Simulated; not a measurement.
# ZrN: single-point calculation

- system: ZrN (Fm-3m, 4 atoms in the cell)
- method: DFT PBE, scalar-relativistic, plane waves, PAW, no spin polarisation

The structure derives from an entry of the Crystallography Open Database. It belongs to a series of runs on one base structure; here: bulk in the cell of the (0 0 1) plane. Figures and captions count atoms from 1; the log counts them from 0 in places.

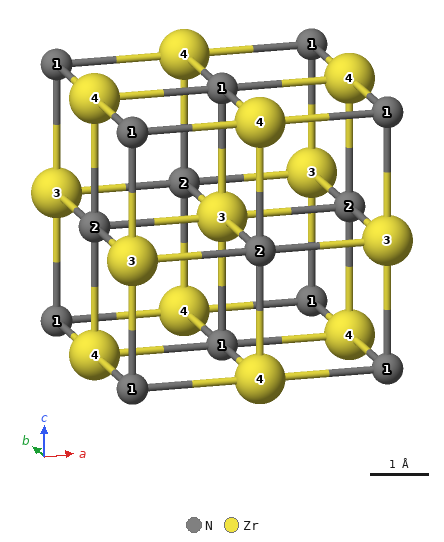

Figure 1. The structure (ball-and-stick view of the cell 2 times as large as that of the calculation, set on its symmetry axes, seen slightly off an axis; atoms are numbered from 1 in the order of the input). An atom can appear more than once, as a periodic image.

Summary:

| quantity | value |
| --- | --- |
| outcome | converged |
| space group (tolerance 0.01 Å) | Fm-3m (225) |
| electrons treated | 34 |
| free energy | −9142.6148 eV |
| Fermi energy | 17.602 eV |
| gap on the k-point mesh | none (metallic) |
| pressure | 0.03 GPa |
| largest force (length of the vector) | under 0.001 eV/Å |
| hardware | 4 threads of Intel Xeon @ 2.90GHz (Ice Lake), 192 GiB of memory available, shared host |
| wall time | 1.7 s (CPU time 5.8 s) |
| peak memory | 0.45 GiB |

Input file:
```yaml
crystal:
  lattice:
    - [3.2489768948, 0.0, 0.0]
    - [0.0, 3.2489768948, 0.0]
    - [0.0, 0.0, 4.5947471885]
  atoms:
    - { symbol: "N", position: [0.0, 0.0, 0.0] }
    - { symbol: "N", position: [0.5, 0.5, 0.5] }
    - { symbol: Zr, position: [0.0, 0.0, 0.5] }
    - { symbol: Zr, position: [0.5, 0.5, 0.0] }
basis:
  ecutwfc: 420
kpoints:
  mp_grid: { grid: [10, 10, 8] }
hamiltonian:
  xc: pbe
scf:
  occupations: { method: gaussian, width: 0.1 }
output:
  forces: true
  stress: true
  eigenvalues: true
```

Launch command:
```bash
dft run input.yaml --threads 4 --pin off --max-ram 11264MiB --backend cpu --events-out ev --progress --plain --runs-dir out
```

What the program printed:
```
Engine: dft, x86_64-unknown-linux-gnu
Pseudopotentials: kind: paw
Pseudopotential: N, paw, valence charge 5, recommended cutoff 420 eV (normal), N.paw
Pseudopotential: Zr, paw, valence charge 12, recommended cutoff 420 eV (normal), Zr.paw
Functional definition: PBE
  parameter kappa = 0.804
  parameter beta = 0.06672455060314922
  exchange = pbe_x(kappa = kappa, mu = beta*pi^2/3)
  correlation = pbe_c(beta = beta)
Crystal: 4 atoms, lattice volume = 48.501 Å³
Basis set: ecut = 420 eV, 927 PW (Γ), exchange–correlation on 48×48×64 points (8 copies of the dense FFT grid, shifted against one another)
Bands: 21, of which v1, the nominal top of the filled ones, is band 17 counted from 1 (16 counted from 0)
Symmetry: 32 space group operations
Space group: Fm-3m (ITA 225), of the structure as read, at distance tolerance 3.6e-5 Å
k-points: 105 of 800
Non-local potential: N, projectors of the file, l = 0: 2, l = 1: 2, l = 2: 1
Non-local potential: Zr, projectors of the file, l = 0: 3, l = 1: 2, l = 2: 2, l = 3: 2
PAW form: soft (Blöchl's): semilocal exchange-correlation on the pseudo side does not see the compensation charge
PAW one-centre angular grid: N, 110 points (default); XC on 64 Gauss nodes
PAW one-centre angular grid: Zr, 590 points (default); XC on 64 Gauss nodes
Initial density: superposition of atomic densities (neutral atoms: chi_scale 0, normalization atom), corrected by the library's trained network
Initial wavefunctions: pseudopotential atomic-orbital guess
Functional: x = pbe(κ = 0.804, μ = 0.2195149727645171), c = pbe(β = 0.06672455060314922)
SCF iter   1: F=—  HF=-9142.616224 eV  |F-HF|=—  |Δ(HF+E_count)|=         —  Δρ=1.15e-3  dr2=6.39e-4  ethr=1.77e-3  ⟨swp⟩=4.5  Hψ=9244  notcnv=0
preconditioner: auto → Kerker (q_TF=auto, 2.571 Å⁻¹)  [metal: Δε(μ)=0.011 eV  Ē_g=17.314 eV  σ=0.100 eV  W_gap=0.06  n_scr=14 (ndim 8)  ℏωp=29.2 eV  f_vac=0.000  D(μ)=1.79/eV (n_scr^D=14)]
SCF iter   2: F=—  HF=-9142.614795 eV  |F-HF|=—  |Δ(HF+E_count)|=   1.43e-3  Δρ=4.28e-4  dr2=4.42e-5  ethr=1.88e-6  ⟨swp⟩=2.3  Hψ=4783  notcnv=0
SCF iter   3: F=—  HF=-9142.614747 eV  |F-HF|=—  |Δ(HF+E_count)|=   4.83e-5  Δρ=2.11e-4  dr2=1.23e-5  ethr=1.30e-7  ⟨swp⟩=2.0  Hψ=3830  notcnv=0
SCF iter   4: F=—  HF=-9142.614756 eV  |F-HF|=—  |Δ(HF+E_count)|=   9.73e-6  Δρ=3.34e-5  dr2=3.27e-7  ethr=3.62e-8  ⟨swp⟩=3.0  Hψ=4035  notcnv=0
iter 5 did not close the SCF: its close was put off for the readings that it lacked (scf_convergence_deferred on its scf_iter line)
SCF iter   5: F=-9142.614756 eV  HF=-9142.614756 eV  |F-HF|=3.44e-8  |Δ(HF+E_count)|=   1.37e-7  Δρ=1.11e-5  dr2=6.30e-8  ethr=9.60e-10  ⟨swp⟩=2.0  Hψ=3002  notcnv=0
SCF iter   6: F=-9142.614756 eV  HF=-9142.614756 eV  |F-HF|=6.55e-11  |Δ(HF+E_count)|=   5.61e-9  Δρ=2.22e-6  dr2=1.50e-9  ethr=1.85e-10  ⟨swp⟩=2.7  Hψ=7680  notcnv=0
SCF 1 converged in 6 iterations: F = -9142.614756 eV  dr2 = 1.50e-9
  greatest PAW one-centre occupation: 0.995 electrons in one spin orbital (limit 2), on the Zr atom at site 3 (counted from 0), in its partial waves of l = 0
```

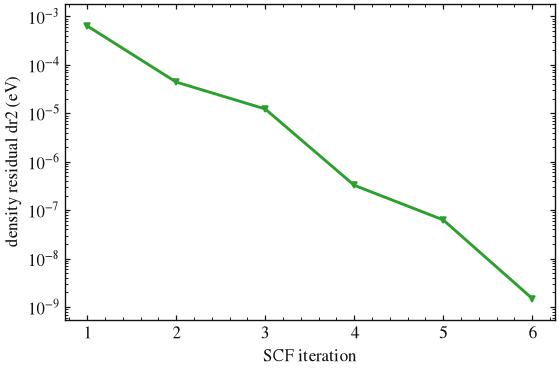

Figure 2. Convergence of the self-consistent field: density residual dr2 against the SCF iteration. The residual falls at every step.

```
SCF converged after 6 iterations
Free energy (F): -9142.614756 eV
Harris-Foulkes:  -9142.614756 eV  (|F-HF|=6.55e-11)
Internal energy: -9142.605855 eV  (E = F + TS)
E sigma→0 (E₀):  -9142.610306 eV
Entropy (-TS):   -0.008902 eV (-2.225 meV/atom)
Fermi energy:    17.601817 eV
--- Per-component energies (eV) ---
  E_band       = -55.908956
  E_kinetic    = 934.318070
  E_local      = -1253.150650  (includes V_loc(G=0)·N_el)
  E_nonlocal   = 246.306836
  E_hartree    = 377.186925
  E_xc         = -448.332915
  E_vxc        = -541.221142  (∫ρ·V_xc dr)
  E_paw        = -6160.811350  (= ΣΔE_a)
  E_vpaw       = -196.536924  (= ΣTr[D̂ρ^β])
  E_aug_tail   = 0.000236  (compensation charges beyond the density's cutoff)
  E_ewald      = -2838.123008
  E_smearing   = -0.008902  (= −TS)
  E_closure    = -0.000000  (closes the sum)
  Σ components = -9142.614756   (vs F -9142.614756, Δ=0.00e0)
--- Forces (eV/Å), atoms counted from 1 ---
  atom   1  N      0.00000000     0.00000000     0.00000000
  atom   2  N      0.00000000    -0.00000000     0.00000000
  atom   3  Zr     0.00000000    -0.00000000    -0.00000000
  atom   4  Zr     0.00000000    -0.00000000    -0.00000000
  max |Σ_I F_I| component: 2.32e-29 eV/Å
--- Stress (GPa, compression-positive) ---
       -0.253793       0.000000       0.000000
       -0.000000      -0.253793       0.000000
        0.000000       0.000000       0.597272
  P = ⅓ Tr σ = 0.0299 GPa (0.299 kbar)
--- Band table (eV; the first three rows and the last of 105) ---
  k-point 0: bands = ["-32.0388", "-31.8572", "-10.5688", "-10.0179", "-10.0179", "-9.6691", "-9.6691", "-9.6654", "1.3062", "1.8450", "12.9928", "14.1094", "14.4006", "14.4006", "14.9115", "14.9115", "14.9129", "17.1648", "17.1670", "17.1670", "19.1310"]
  k-point 1: bands = ["-32.0320", "-31.8641", "-10.5442", "-10.0048", "-10.0048", "-9.7120", "-9.6826", "-9.6826", "1.4090", "1.9074", "12.7449", "14.1912", "14.2408", "14.3642", "14.3642", "14.7546", "14.7546", "16.9837", "17.5010", "17.5010", "19.1867"]
  k-point 2: bands = ["-32.0124", "-31.8839", "-10.4706", "-9.9675", "-9.9675", "-9.8380", "-9.7209", "-9.7209", "1.6745", "2.0577", "12.1873", "13.0536", "14.2777", "14.2777", "14.4328", "14.4756", "14.4756", "16.5194", "18.2929", "18.2929", "19.3494"]
  k-point 104: bands = ["-31.8565", "-31.8565", "-10.3012", "-10.3012", "-10.3012", "-10.3012", "-10.0756", "-10.0756", "2.4307", "2.4307", "12.1535", "12.1535", "12.8239", "12.8239", "12.8239", "12.8239", "18.5747", "18.5747", "18.5747", "18.5747", "22.0569"]
```

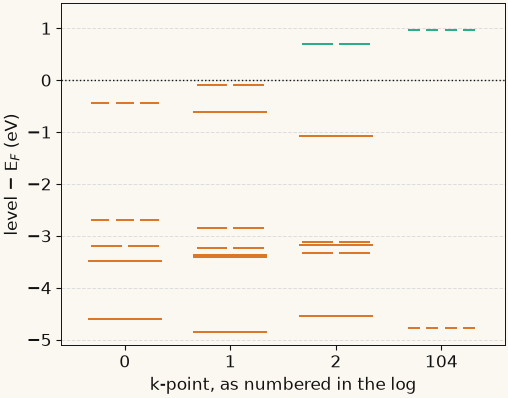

Figure 3. Kohn–Sham levels near the Fermi level (dotted) at the few k-points that the log prints; levels within 0.02 eV of each other stand side by side. The system is metallic on the full mesh.
